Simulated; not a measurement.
# Atoms in Bi

Bi, cubic, space group Im3̄m (No. 229), with a = 3.914 Å. Cell and atoms were relaxed with PBE with D4 dispersion.

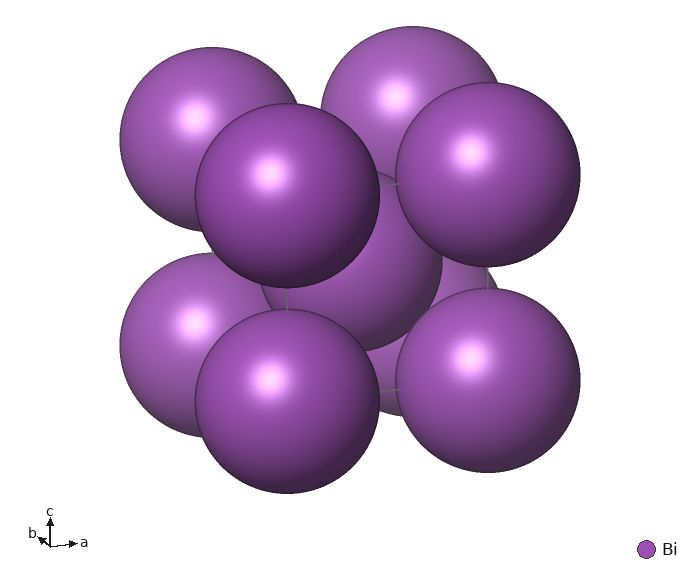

Balls are drawn so that nearest neighbours touch.

Each Bi has eight Bi neighbours, 3.39 Å away, at the corners of a regular cube. Six more follow at 3.91 Å.

The conventional cell holds 2 formula units in 60.0 Å³, which makes a density of 11.57 g/cm³. This is not the usual form of Bi, which has the space group R3̄m.

Run time: 4.7 s on 2 threads of Intel Xeon at 2.30GHz, shared host (cell relaxation, PBE+D4, Bi, 1 atom, k-mesh 12×12×12, cutoff 420 eV).
